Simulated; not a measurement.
**Al: a two-dimensional strain map**

Aim: for Al, strain the cell in the xy plane and along z independently.

Method: DFT PBE, scalar-relativistic, plane waves, PAW.

## 1. The system as given

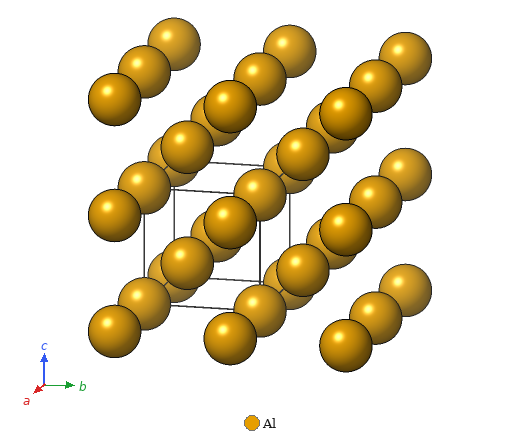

The starting structure, seen slightly off an axis (aluminium amber). 2×2×2 cells are drawn. Atoms on the faces are drawn again on the opposite ones. The cell drawn here is the conventional one.

Structure file:

```
Al
1.0
    -1.59122    1.59122    1.59122
     1.59122   -1.59122    1.59122
     1.59122    1.59122   -1.59122
Al
1
Direct
  0.00000 0.00000 0.00000
```

It goes back to an entry of the Materials Project, which need not be the stable form.

The cell is taken as given, not relaxed at this level.

## 2. Zero of energy

The reference gives a free energy of -537.3996 eV, pressure 3.78 GPa, largest force 0.000 eV/Å and gap on the mesh none (metal). It was computed beforehand with the settings of the runs below.

## 3. Setting up a two-dimensional strain map

The cell is strained by p along both x and y and by q along z, with fractional coordinates fixed.

## 4. p = -0.030, q = -0.030

input.yaml

```yaml
crystal:
  lattice:
    - [-1.5434821293, 1.5434821293, 1.5434821293]
    - [1.5434821293, -1.5434821293, 1.5434821293]
    - [1.5434821293, 1.5434821293, -1.5434821293]
  atoms:
    - { symbol: Al, position: [0.0, 0.0, 0.0] }
basis:
  ecutwfc: 420
kpoints:
  mp_grid: { grid: [20, 20, 20] }
hamiltonian:
  xc: pbe
scf:
  occupations: { method: gaussian, width: 0.15 }
output:
  forces: true
  stress: true
  eigenvalues: true
```

The program printed, shortened:

```text
Warning: RAYON_NUM_THREADS=1 ignored (pool sized by the plan → 1); use --threads N
[...]
Pseudopotentials: kind: paw
Pseudopotential: Al, paw, valence charge 3, recommended cutoff 420 eV (normal), Al.paw
Functional definition: PBE
[...]
Crystal: 1 atoms, lattice volume = 14.708 Å³
Basis set: ecut = 420 eV, 321 PW (Γ), exchange–correlation on 36×36×36 points (8 copies of the dense FFT grid, shifted against one another)
Bands: 6, of which v1, the nominal top of the filled ones, is band 2 counted from 1 (1 counted from 0)
Symmetry: 48 space group operations
Space group: Im-3m (ITA 229), of the structure as read, at distance tolerance 2.5e-5 Å
k-points: 256 of 8000
[...]
SCF iter   1: F=—  HF=-537.328251 eV  |F-HF|=—  |Δ(HF+E_count)|=         —  Δρ=4.52e-4  dr2=6.22e-6  ethr=1.77e-3  ⟨swp⟩=4.6  Hψ=13160  notcnv=0
[...]
SCF iter   6: F=-537.328282 eV  HF=-537.328282 eV  |F-HF|=1.14e-13  |Δ(HF+E_count)|=  1.02e-12  Δρ=7.90e-9  dr2=5.05e-15  ethr=1.00e-12  ⟨swp⟩=2.0  Hψ=5056  notcnv=0
[...]
SCF converged after 6 iterations
Free energy (F): -537.328282 eV
[...]
E sigma→0 (E₀):  -537.325523 eV
Entropy (-TS):   -0.005520 eV (-5.520 meV/atom)
Fermi energy:    9.208419 eV
[...]
--- Forces (eV/Å), atoms counted from 1 ---
  atom   1  Al     0.00000000    -0.00000000     0.00000000
[...]
--- Stress (GPa, compression-positive) ---
       13.156654      -0.000000      -0.000000
       -0.000000      13.156654      -0.000000
        0.000000      -0.000000      13.156654
  P = ⅓ Tr σ = 13.1567 GPa (131.567 kbar)
--- Band table (eV; the first three rows and the last of 256) ---
  k-point 0: bands = ["-2.7461", "23.0600", "23.0600", "23.0600", "25.6893", "25.6893"]
[...]
```

It took 1.1 s on 1 thread of an x86-64 CPU, shared host; peak memory 0.3 GiB.

## 5. p = -0.030, q = 0.000

input.yaml

```yaml
crystal:
  lattice:
    - [-1.5434821293, 1.5434821293, 1.59121869]
    - [1.5434821293, -1.5434821293, 1.59121869]
    - [1.5434821293, 1.5434821293, -1.59121869]
  atoms:
    - { symbol: Al, position: [0.0, 0.0, 0.0] }
basis:
  ecutwfc: 420
kpoints:
  mp_grid: { grid: [20, 20, 20] }
hamiltonian:
  xc: pbe
scf:
  occupations: { method: gaussian, width: 0.15 }
output:
  forces: true
  stress: true
  eigenvalues: true
```

The program printed, shortened:

```text
[...]
SCF converged after 6 iterations
Free energy (F): -537.362398 eV
[...]
E sigma→0 (E₀):  -537.359906 eV
Entropy (-TS):   -0.004983 eV (-4.983 meV/atom)
Fermi energy:    8.864945 eV
[...]
--- Forces (eV/Å), atoms counted from 1 ---
  atom   1  Al     0.00000000     0.00000000    -0.00000000
[...]
--- Stress (GPa, compression-positive) ---
        9.039708       0.000000       0.000000
        0.000000       9.039708      -0.000000
        0.000000      -0.000000      10.690729
  P = ⅓ Tr σ = 9.5900 GPa (95.900 kbar)
--- Band table (eV; the first three rows and the last of 641) ---
  k-point 0: bands = ["-2.8674", "22.2938", "22.2938", "23.0281", "24.6333", "24.9195"]
[...]
```

Run time: 2 s. Hardware: 1 thread of an x86-64 CPU, shared host; peak memory 0.37 GiB.

## 6. At p = -0.030, q = 0.030

input.yaml, as its differences from that of step 5:

```diff
@@ -2,5 +2,5 @@
   lattice:
-    - [-1.5434821293, 1.5434821293, 1.59121869]
-    - [1.5434821293, -1.5434821293, 1.59121869]
-    - [1.5434821293, 1.5434821293, -1.59121869]
+    - [-1.5434821293, 1.5434821293, 1.6389552507]
+    - [1.5434821293, -1.5434821293, 1.6389552507]
+    - [1.5434821293, 1.5434821293, -1.6389552507]
   atoms:
```

The program printed, shortened:

```text
[...]
SCF converged after 6 iterations
Free energy (F): -537.389668 eV
[...]
E sigma→0 (E₀):  -537.387132 eV
Entropy (-TS):   -0.005073 eV (-5.073 meV/atom)
Fermi energy:    8.524873 eV
[...]
--- Forces (eV/Å), atoms counted from 1 ---
  atom   1  Al    -0.00000000     0.00000000     0.00000000
[...]
--- Stress (GPa, compression-positive) ---
        5.456851      -0.000000       0.000000
       -0.000000       5.456851      -0.000000
       -0.000000      -0.000000       8.711405
  P = ⅓ Tr σ = 6.5417 GPa (65.417 kbar)
--- Band table (eV; the first three rows and the last of 641) ---
  k-point 0: bands = ["-2.9809", "21.6026", "21.6026", "22.9993", "23.6801", "24.1182"]
[...]
```

It took 2.1 s on 1 thread of an x86-64 CPU, shared host; peak memory 0.37 GiB.

## 7. p = 0.000, q = -0.030

input.yaml, as its differences from that of step 6:

```diff
@@ -2,5 +2,5 @@
   lattice:
-    - [-1.5434821293, 1.5434821293, 1.6389552507]
-    - [1.5434821293, -1.5434821293, 1.6389552507]
-    - [1.5434821293, 1.5434821293, -1.6389552507]
+    - [-1.59121869, 1.59121869, 1.5434821293]
+    - [1.59121869, -1.59121869, 1.5434821293]
+    - [1.59121869, 1.59121869, -1.5434821293]
   atoms:
```

The program printed, shortened:

```text
Warning: RAYON_NUM_THREADS=1 ignored (pool sized by the plan → 1); use --threads N
[...]
[... 3 set-up lines as earlier in the session ...]
[...]
Crystal: 1 atoms, lattice volume = 15.632 Å³
Basis set: ecut = 420 eV, 321 PW (Γ), exchange–correlation on 40×40×40 points (8 copies of the dense FFT grid, shifted against one another)
Bands: 6, of which v1, the nominal top of the filled ones, is band 2 counted from 1 (1 counted from 0)
Symmetry: 16 space group operations
Space group: I4/mmm (ITA 139), of the structure as read, at distance tolerance 2.5e-5 Å
k-points: 641 of 8000
[...]
SCF iter   1: F=—  HF=-537.385736 eV  |F-HF|=—  |Δ(HF+E_count)|=         —  Δρ=5.37e-4  dr2=2.32e-5  ethr=1.77e-3  ⟨swp⟩=4.6  Hψ=32987  notcnv=0
[...]
SCF iter   6: F=-537.385739 eV  HF=-537.385739 eV  |F-HF|=0.00e0  |Δ(HF+E_count)|=  3.41e-13  Δρ=3.22e-9  dr2=1.40e-15  ethr=1.00e-12  ⟨swp⟩=2.0  Hψ=12544  notcnv=0
[...]
SCF converged after 6 iterations
Free energy (F): -537.385739 eV
[...]
E sigma→0 (E₀):  -537.383398 eV
Entropy (-TS):   -0.004682 eV (-4.682 meV/atom)
Fermi energy:    8.524418 eV
[...]
--- Forces (eV/Å), atoms counted from 1 ---
  atom   1  Al    -0.00000000     0.00000000     0.00000000
[...]
--- Stress (GPa, compression-positive) ---
        6.952179       0.000000       0.000000
        0.000000       6.952179      -0.000000
        0.000000       0.000000       5.512726
  P = ⅓ Tr σ = 6.4724 GPa (64.724 kbar)
--- Band table (eV; the first three rows and the last of 641) ---
  k-point 0: bands = ["-2.9840", "21.5210", "22.2612", "22.2612", "23.8742", "23.8743"]
[...]
```

Wall time 2 s (1 thread of an x86-64 CPU, shared host); peak memory 0.37 GiB.

## 8. p = 0.000, q = 0.030

input.yaml, as its differences from that of step 7:

```diff
@@ -2,5 +2,5 @@
   lattice:
-    - [-1.59121869, 1.59121869, 1.5434821293]
-    - [1.59121869, -1.59121869, 1.5434821293]
-    - [1.59121869, 1.59121869, -1.5434821293]
+    - [-1.59121869, 1.59121869, 1.6389552507]
+    - [1.59121869, -1.59121869, 1.6389552507]
+    - [1.59121869, 1.59121869, -1.6389552507]
   atoms:
```

The program printed, shortened:

```text
Warning: RAYON_NUM_THREADS=1 ignored (pool sized by the plan → 1); use --threads N
[...]
[... 3 set-up lines as earlier in the session ...]
[...]
Crystal: 1 atoms, lattice volume = 16.599 Å³
Basis set: ecut = 420 eV, 321 PW (Γ), exchange–correlation on 40×40×40 points (8 copies of the dense FFT grid, shifted against one another)
Bands: 6, of which v1, the nominal top of the filled ones, is band 2 counted from 1 (1 counted from 0)
[... 1 set-up line as earlier in the session ...]
Space group: I4/mmm (ITA 139), of the structure as read, at distance tolerance 2.6e-5 Å
k-points: 641 of 8000
[...]
SCF iter   1: F=—  HF=-537.408660 eV  |F-HF|=—  |Δ(HF+E_count)|=         —  Δρ=6.14e-4  dr2=4.48e-5  ethr=1.77e-3  ⟨swp⟩=4.6  Hψ=32530  notcnv=0
[...]
SCF iter   6: F=-537.408668 eV  HF=-537.408668 eV  |F-HF|=0.00e0  |Δ(HF+E_count)|=  5.57e-12  Δρ=8.77e-9  dr2=3.96e-15  ethr=1.00e-12  ⟨swp⟩=2.0  Hψ=12562  notcnv=0
[...]
SCF converged after 6 iterations
Free energy (F): -537.408668 eV
[...]
E sigma→0 (E₀):  -537.406093 eV
Entropy (-TS):   -0.005150 eV (-5.150 meV/atom)
Fermi energy:    7.877701 eV
[...]
--- Forces (eV/Å), atoms counted from 1 ---
  atom   1  Al     0.00000000     0.00000000     0.00000000
[...]
--- Stress (GPa, compression-positive) ---
        0.972395       0.000000      -0.000000
        0.000000       0.972395       0.000000
        0.000000      -0.000000       2.213027
  P = ⅓ Tr σ = 1.3859 GPa (13.859 kbar)
--- Band table (eV; the first three rows and the last of 641) ---
  k-point 0: bands = ["-3.2010", "20.7898", "20.7898", "21.4581", "22.3140", "22.5629"]
[...]
```

Wall time 2.2 s (1 thread of an x86-64 CPU, shared host); peak memory 0.38 GiB.

## 9. At p = 0.030, q = -0.030

input.yaml, as its differences from that of step 8:

```diff
@@ -2,5 +2,5 @@
   lattice:
-    - [-1.59121869, 1.59121869, 1.6389552507]
-    - [1.59121869, -1.59121869, 1.6389552507]
-    - [1.59121869, 1.59121869, -1.6389552507]
+    - [-1.6389552507, 1.6389552507, 1.5434821293]
+    - [1.6389552507, -1.6389552507, 1.5434821293]
+    - [1.6389552507, 1.6389552507, -1.5434821293]
   atoms:
```

The program printed, shortened:

```text
Warning: RAYON_NUM_THREADS=1 ignored (pool sized by the plan → 1); use --threads N
[...]
[... 3 set-up lines as earlier in the session ...]
[...]
Crystal: 1 atoms, lattice volume = 16.584 Å³
Basis set: ecut = 420 eV, 321 PW (Γ), exchange–correlation on 40×40×40 points (8 copies of the dense FFT grid, shifted against one another)
Bands: 6, of which v1, the nominal top of the filled ones, is band 2 counted from 1 (1 counted from 0)
[... 2 set-up lines as earlier in the session ...]
k-points: 641 of 8000
[...]
SCF iter   1: F=—  HF=-537.411829 eV  |F-HF|=—  |Δ(HF+E_count)|=         —  Δρ=6.66e-4  dr2=5.60e-5  ethr=1.77e-3  ⟨swp⟩=4.6  Hψ=32642  notcnv=0
[...]
SCF iter   6: F=-537.411838 eV  HF=-537.411838 eV  |F-HF|=1.14e-13  |Δ(HF+E_count)|=  5.12e-12  Δρ=8.15e-9  dr2=4.98e-15  ethr=1.00e-12  ⟨swp⟩=2.0  Hψ=12549  notcnv=0
[...]
SCF converged after 6 iterations
Free energy (F): -537.411838 eV
[...]
E sigma→0 (E₀):  -537.409627 eV
Entropy (-TS):   -0.004421 eV (-4.421 meV/atom)
Fermi energy:    7.889452 eV
[...]
--- Forces (eV/Å), atoms counted from 1 ---
  atom   1  Al    -0.00000000     0.00000000    -0.00000000
[...]
--- Stress (GPa, compression-positive) ---
        2.048230       0.000000       0.000000
        0.000000       2.048230       0.000000
        0.000000      -0.000000       0.120940
  P = ⅓ Tr σ = 1.4058 GPa (14.058 kbar)
--- Band table (eV; the first three rows and the last of 641) ---
  k-point 0: bands = ["-3.1986", "20.1197", "21.5384", "21.5385", "22.1488", "22.1488"]
[...]
```

It took 2.2 s on 1 thread of an x86-64 CPU, shared host; peak memory 0.38 GiB.

## 10. p = 0.030, q = 0.000

input.yaml

```yaml
crystal:
  lattice:
    - [-1.6389552507, 1.6389552507, 1.59121869]
    - [1.6389552507, -1.6389552507, 1.59121869]
    - [1.6389552507, 1.6389552507, -1.59121869]
  atoms:
    - { symbol: Al, position: [0.0, 0.0, 0.0] }
basis:
  ecutwfc: 420
kpoints:
  mp_grid: { grid: [20, 20, 20] }
hamiltonian:
  xc: pbe
scf:
  occupations: { method: gaussian, width: 0.15 }
output:
  forces: true
  stress: true
  eigenvalues: true
```

The program printed, shortened:

```text
[...]
SCF converged after 6 iterations
Free energy (F): -537.409444 eV
[...]
E sigma→0 (E₀):  -537.406948 eV
Entropy (-TS):   -0.004991 eV (-4.991 meV/atom)
Fermi energy:    7.571693 eV
[...]
--- Forces (eV/Å), atoms counted from 1 ---
  atom   1  Al     0.00000000     0.00000000    -0.00000000
[...]
--- Stress (GPa, compression-positive) ---
       -0.387866       0.000000       0.000000
        0.000000      -0.387866       0.000000
        0.000000      -0.000000      -1.332957
  P = ⅓ Tr σ = -0.7029 GPa (-7.029 kbar)
--- Band table (eV; the first three rows and the last of 641) ---
  k-point 0: bands = ["-3.3022", "20.0858", "20.7594", "20.7594", "21.6369", "21.6369"]
[...]
```

Run time: 2.2 s. Hardware: 1 thread of an x86-64 CPU, shared host; peak memory 0.37 GiB.

## 11. p = 0.030, q = 0.030

input.yaml, as its differences from that of step 10:

```diff
@@ -2,5 +2,5 @@
   lattice:
-    - [-1.6389552507, 1.6389552507, 1.59121869]
-    - [1.6389552507, -1.6389552507, 1.59121869]
-    - [1.6389552507, 1.6389552507, -1.59121869]
+    - [-1.6389552507, 1.6389552507, 1.6389552507]
+    - [1.6389552507, -1.6389552507, 1.6389552507]
+    - [1.6389552507, 1.6389552507, -1.6389552507]
   atoms:
```

The program printed, shortened:

```text
[...]
SCF converged after 6 iterations
Free energy (F): -537.403462 eV
[...]
E sigma→0 (E₀):  -537.401069 eV
Entropy (-TS):   -0.004788 eV (-4.788 meV/atom)
Fermi energy:    7.276413 eV
[...]
--- Forces (eV/Å), atoms counted from 1 ---
  atom   1  Al    -0.00000000     0.00000000     0.00000000
[...]
--- Stress (GPa, compression-positive) ---
       -2.446488       0.000000      -0.000000
        0.000000      -2.446488       0.000000
       -0.000000       0.000000      -2.446488
  P = ⅓ Tr σ = -2.4465 GPa (-24.465 kbar)
--- Band table (eV; the first three rows and the last of 256) ---
  k-point 0: bands = ["-3.3994", "20.0550", "20.0550", "20.0550", "21.0582", "21.0582"]
[...]
```

Run time: 1.2 s. Hardware: 1 thread of an x86-64 CPU, shared host; peak memory 0.31 GiB.

## 12. At p = -0.030, q = -0.015

input.yaml

```yaml
crystal:
  lattice:
    - [-1.5434821293, 1.5434821293, 1.5673504096]
    - [1.5434821293, -1.5434821293, 1.5673504096]
    - [1.5434821293, 1.5434821293, -1.5673504096]
  atoms:
    - { symbol: Al, position: [0.0, 0.0, 0.0] }
basis:
  ecutwfc: 420
kpoints:
  mp_grid: { grid: [20, 20, 20] }
hamiltonian:
  xc: pbe
scf:
  occupations: { method: gaussian, width: 0.15 }
output:
  forces: true
  stress: true
  eigenvalues: true
```

The program printed, shortened:

```text
Warning: RAYON_NUM_THREADS=1 ignored (pool sized by the plan → 1); use --threads N
[...]
[... 3 set-up lines as earlier in the session ...]
[...]
Crystal: 1 atoms, lattice volume = 14.936 Å³
Basis set: ecut = 420 eV, 321 PW (Γ), exchange–correlation on 36×36×36 points (8 copies of the dense FFT grid, shifted against one another)
Bands: 6, of which v1, the nominal top of the filled ones, is band 2 counted from 1 (1 counted from 0)
[... 2 set-up lines as earlier in the session ...]
k-points: 641 of 8000
[...]
SCF iter   1: F=—  HF=-537.346201 eV  |F-HF|=—  |Δ(HF+E_count)|=         —  Δρ=4.63e-4  dr2=8.65e-6  ethr=1.77e-3  ⟨swp⟩=4.6  Hψ=32879  notcnv=0
[...]
SCF iter   6: F=-537.346223 eV  HF=-537.346223 eV  |F-HF|=2.27e-13  |Δ(HF+E_count)|=    0.00e0  Δρ=4.57e-9  dr2=1.06e-15  ethr=1.00e-12  ⟨swp⟩=2.0  Hψ=12590  notcnv=0
[...]
SCF converged after 6 iterations
Free energy (F): -537.346223 eV
[...]
E sigma→0 (E₀):  -537.343600 eV
Entropy (-TS):   -0.005246 eV (-5.246 meV/atom)
Fermi energy:    9.034109 eV
[...]
--- Forces (eV/Å), atoms counted from 1 ---
  atom   1  Al     0.00000000     0.00000000     0.00000000
[...]
--- Stress (GPa, compression-positive) ---
       10.945174       0.000000       0.000000
        0.000000      10.945174       0.000000
        0.000000      -0.000000      12.074468
  P = ⅓ Tr σ = 11.3216 GPa (113.216 kbar)
--- Band table (eV; the first three rows and the last of 641) ---
  k-point 0: bands = ["-2.8077", "22.6670", "22.6670", "23.0437", "25.1476", "25.3121"]
[...]
```

Wall time 2.5 s (1 thread of an x86-64 CPU, shared host); peak memory 0.37 GiB.

## 13. At p = -0.030, q = 0.015

input.yaml

```yaml
crystal:
  lattice:
    - [-1.5434821293, 1.5434821293, 1.6150869704]
    - [1.5434821293, -1.5434821293, 1.6150869704]
    - [1.5434821293, 1.5434821293, -1.6150869704]
  atoms:
    - { symbol: Al, position: [0.0, 0.0, 0.0] }
basis:
  ecutwfc: 420
kpoints:
  mp_grid: { grid: [20, 20, 20] }
hamiltonian:
  xc: pbe
scf:
  occupations: { method: gaussian, width: 0.15 }
output:
  forces: true
  stress: true
  eigenvalues: true
```

The program printed, shortened:

```text
[...]
SCF converged after 6 iterations
Free energy (F): -537.376702 eV
[...]
E sigma→0 (E₀):  -537.374131 eV
Entropy (-TS):   -0.005141 eV (-5.141 meV/atom)
Fermi energy:    8.694944 eV
[...]
--- Forces (eV/Å), atoms counted from 1 ---
  atom   1  Al    -0.00000000     0.00000000     0.00000000
[...]
--- Stress (GPa, compression-positive) ---
        7.219685      -0.000000       0.000000
       -0.000000       7.219685       0.000000
        0.000000       0.000000       9.549325
  P = ⅓ Tr σ = 7.9962 GPa (79.962 kbar)
--- Band table (eV; the first three rows and the last of 641) ---
  k-point 0: bands = ["-2.9251", "21.9394", "21.9394", "23.0133", "24.1446", "24.5195"]
[...]
```

It took 2.1 s on 1 thread of an x86-64 CPU, shared host; peak memory 0.37 GiB.

## 14. p = -0.015, q = -0.030

input.yaml

```yaml
crystal:
  lattice:
    - [-1.5673504096, 1.5673504096, 1.5434821293]
    - [1.5673504096, -1.5673504096, 1.5434821293]
    - [1.5673504096, 1.5673504096, -1.5434821293]
  atoms:
    - { symbol: Al, position: [0.0, 0.0, 0.0] }
basis:
  ecutwfc: 420
kpoints:
  mp_grid: { grid: [20, 20, 20] }
hamiltonian:
  xc: pbe
scf:
  occupations: { method: gaussian, width: 0.15 }
output:
  forces: true
  stress: true
  eigenvalues: true
```

The program printed, shortened:

```text
[...]
SCF converged after 6 iterations
Free energy (F): -537.361266 eV
[...]
E sigma→0 (E₀):  -537.358653 eV
Entropy (-TS):   -0.005226 eV (-5.226 meV/atom)
Fermi energy:    8.860936 eV
[...]
--- Forces (eV/Å), atoms counted from 1 ---
  atom   1  Al     0.00000000     0.00000000     0.00000000
[...]
--- Stress (GPa, compression-positive) ---
        9.942864       0.000000       0.000000
        0.000000       9.942864       0.000000
        0.000000      -0.000000       8.927911
  P = ⅓ Tr σ = 9.6045 GPa (96.045 kbar)
--- Band table (eV; the first three rows and the last of 641) ---
  k-point 0: bands = ["-2.8682", "22.2722", "22.6505", "22.6505", "24.7731", "24.7731"]
[...]
```

It took 2 s on 1 thread of an x86-64 CPU, shared host; peak memory 0.37 GiB.

## 15. Point p = -0.015, q = 0.000

input.yaml

```yaml
crystal:
  lattice:
    - [-1.5673504096, 1.5673504096, 1.59121869]
    - [1.5673504096, -1.5673504096, 1.59121869]
    - [1.5673504096, 1.5673504096, -1.59121869]
  atoms:
    - { symbol: Al, position: [0.0, 0.0, 0.0] }
basis:
  ecutwfc: 420
kpoints:
  mp_grid: { grid: [20, 20, 20] }
hamiltonian:
  xc: pbe
scf:
  occupations: { method: gaussian, width: 0.15 }
output:
  forces: true
  stress: true
  eigenvalues: true
```

The program printed, shortened:

```text
[...]
SCF converged after 6 iterations
Free energy (F): -537.384737 eV
[...]
E sigma→0 (E₀):  -537.382171 eV
Entropy (-TS):   -0.005132 eV (-5.132 meV/atom)
Fermi energy:    8.525484 eV
[...]
--- Forces (eV/Å), atoms counted from 1 ---
  atom   1  Al     0.00000000     0.00000000    -0.00000000
[...]
--- Stress (GPa, compression-positive) ---
        6.188828      -0.000000      -0.000000
       -0.000000       6.188828       0.000000
        0.000000       0.000000       7.110319
  P = ⅓ Tr σ = 6.4960 GPa (64.960 kbar)
--- Band table (eV; the first three rows and the last of 641) ---
  k-point 0: bands = ["-2.9847", "21.8807", "21.8807", "22.2398", "23.9261", "24.0784"]
[...]
```

Run time: 2.5 s. Hardware: 1 thread of an x86-64 CPU, shared host; peak memory 0.37 GiB.

## 16. At p = -0.015, q = 0.030

input.yaml, as its differences from that of step 15:

```diff
@@ -2,5 +2,5 @@
   lattice:
-    - [-1.5673504096, 1.5673504096, 1.59121869]
-    - [1.5673504096, -1.5673504096, 1.59121869]
-    - [1.5673504096, 1.5673504096, -1.59121869]
+    - [-1.5673504096, 1.5673504096, 1.6389552507]
+    - [1.5673504096, -1.5673504096, 1.6389552507]
+    - [1.5673504096, 1.5673504096, -1.6389552507]
   atoms:
```

The program printed, shortened:

```text
[...]
SCF converged after 6 iterations
Free energy (F): -537.402496 eV
[...]
E sigma→0 (E₀):  -537.399762 eV
Entropy (-TS):   -0.005468 eV (-5.468 meV/atom)
Fermi energy:    8.194967 eV
[...]
--- Forces (eV/Å), atoms counted from 1 ---
  atom   1  Al    -0.00000000     0.00000000     0.00000000
[...]
--- Stress (GPa, compression-positive) ---
        3.070247      -0.000000       0.000000
       -0.000000       3.070247      -0.000000
        0.000000       0.000000       5.205243
  P = ⅓ Tr σ = 3.7819 GPa (37.819 kbar)
--- Band table (eV; the first three rows and the last of 641) ---
  k-point 0: bands = ["-3.0939", "21.1858", "21.1858", "22.2104", "22.9823", "23.3347"]
[...]
```

Run time: 2.4 s. Hardware: 1 thread of an x86-64 CPU, shared host; peak memory 0.37 GiB.

## 17. At p = 0.000, q = -0.015

input.yaml, as its differences from that of step 16:

```diff
@@ -2,5 +2,5 @@
   lattice:
-    - [-1.5673504096, 1.5673504096, 1.6389552507]
-    - [1.5673504096, -1.5673504096, 1.6389552507]
-    - [1.5673504096, 1.5673504096, -1.6389552507]
+    - [-1.59121869, 1.59121869, 1.5673504096]
+    - [1.59121869, -1.59121869, 1.5673504096]
+    - [1.59121869, 1.59121869, -1.5673504096]
   atoms:
```

The program printed, shortened:

```text
[...]
SCF converged after 6 iterations
Free energy (F): -537.393286 eV
[...]
E sigma→0 (E₀):  -537.390715 eV
Entropy (-TS):   -0.005142 eV (-5.142 meV/atom)
Fermi energy:    8.360782 eV
[...]
--- Forces (eV/Å), atoms counted from 1 ---
  atom   1  Al    -0.00000000    -0.00000000    -0.00000000
[...]
--- Stress (GPa, compression-positive) ---
        5.345048      -0.000000      -0.000000
       -0.000000       5.345048       0.000000
       -0.000000       0.000000       4.559698
  P = ⅓ Tr σ = 5.0833 GPa (50.833 kbar)
--- Band table (eV; the first three rows and the last of 641) ---
  k-point 0: bands = ["-3.0409", "21.5041", "21.8647", "21.8647", "23.5717", "23.5717"]
[...]
```

Run time: 2.1 s. Hardware: 1 thread of an x86-64 CPU, shared host; peak memory 0.37 GiB.

(Part 1 of 2 ends here.)
